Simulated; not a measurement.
# Cd_i in CdS: formation energy and charge states

A Cd interstitial, placed in a void with 6 neighbours (Cd_i) in CdS (P6₃mc), in a supercell of 72 atoms, by r²SCAN. Formation energies are given under Cd-rich conditions. The solid line is the lowest formation energy, dotted lines continue each charge state, and the slope is the charge.

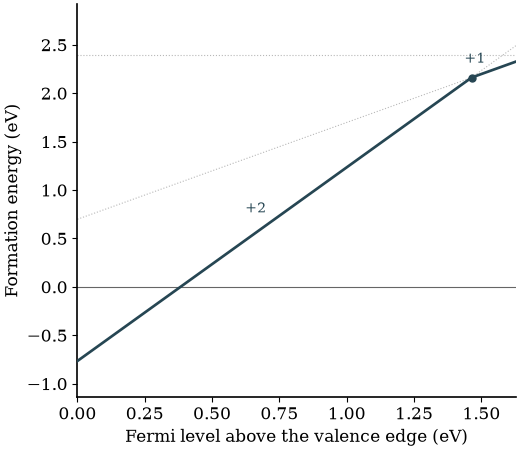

**Which charge state is the lowest with the Fermi level 0.7 eV above the valence edge, and what does the defect cost there?** +2, at 0.63 eV.

**Where is the level ε(+2/+1)?** 1.46 eV above the valence edge, which is 0.16 eV below the conduction edge.

**Does it act as a donor or an acceptor when the Fermi level is in the middle of the gap?** As a donor: it is positively charged.

Levels within about 0.2 eV of a band edge can't be told from shallow ones in a cell of 72 atoms. Where a line runs below zero the crystal would take up the defect until the Fermi level has moved. Charge states from +2 to −1 were run. In charge state −1 carriers would sit in a band of the host, so it is left out. Only this site was run; in some charge states another one may be lower. The corrections for finite cell size reach 1.03 eV. The gap is 1.63 eV in r²SCAN, as a rule still less than the measured one. Each limit is set by that element alone; where another compound of these elements is stable, the true range is narrower.

Unless a measurement is named, the values are calculated.

Measured cost of this study's runs, whether or not they are used above, on shared hosts:

| run | level | formula | atoms | charge | k-mesh | cutoff | hardware | runs | wall time |
| --- | --- | --- | --- | --- | --- | --- | --- | --- | --- |
| relaxation of atoms | r2SCAN, spin-polarised | Cd37S36 | 73 | -1 | 1×1×1 | 500 eV | 1 × NVIDIA H100 80GB HBM3 with 6 threads of AMD EPYC 7R13 (Zen 3) | 1 | 29 s |
| relaxation of atoms | r2SCAN | Cd37S36 | 73 | 0 | 1×1×1 | 500 eV | 1 × NVIDIA H100 80GB HBM3 with 6 threads of AMD EPYC 7R13 (Zen 3) | 1 | 16 s |
| relaxation of atoms | r2SCAN, spin-polarised | Cd37S36 | 73 | +1 | 1×1×1 | 500 eV | 1 × NVIDIA H100 80GB HBM3 with 6 threads of AMD EPYC 7R13 (Zen 3) | 1 | 24 s |
| relaxation of atoms | r2SCAN | Cd37S36 | 73 | +2 | 1×1×1 | 500 eV | 1 × NVIDIA H100 80GB HBM3 with 6 threads of AMD EPYC 7R13 (Zen 3) | 1 | 20 s |
| relaxation of atoms and bands | r2SCAN | CdS | 4 | 0 | 3×3×2 | 500 eV | 6 threads of AMD EPYC 7R13 (Zen 3) | 1 | 8.2 s |
| SCF and fields at the nuclei, from a saved state | r2SCAN, spin-polarised | Cd37S36 | 73 | -1 | 2×2×2 | 500 eV | 1 × NVIDIA H100 80GB HBM3 with 6 threads of AMD EPYC 7R13 (Zen 3) | 1 | 43 s |
| SCF, from a saved state | r2SCAN | Cd37S36 | 73 | 0 | 2×2×2 | 500 eV | 1 × NVIDIA H100 80GB HBM3 with 6 threads of AMD EPYC 7R13 (Zen 3) | 4 | 5.5 to 22 s each |
| SCF and fields at the nuclei, from a saved state | r2SCAN, spin-polarised | Cd37S36 | 73 | +1 | 2×2×2 | 500 eV | 1 × NVIDIA H100 80GB HBM3 with 6 threads of AMD EPYC 7R13 (Zen 3) | 1 | 48 s |
| SCF, from a saved state | r2SCAN | Cd37S36 | 73 | +2 | 2×2×2 | 500 eV | 1 × NVIDIA H100 80GB HBM3 with 6 threads of AMD EPYC 7R13 (Zen 3) | 1 | 21 s |
| SCF and bands | r2SCAN | CdS | 4 | 0 | 6×6×4 | 500 eV | 6 threads of AMD EPYC 7R13 (Zen 3) | 1 | 8.5 s |
| place-levels (post-processing) | r2SCAN | Cd37S36 | 73 | 0 | – | – | 6 threads of AMD EPYC 7R13 (Zen 3) | 1 | 0.62 s |

Each time is that of one step. Some steps read the files of earlier runs, which need not all be listed here.
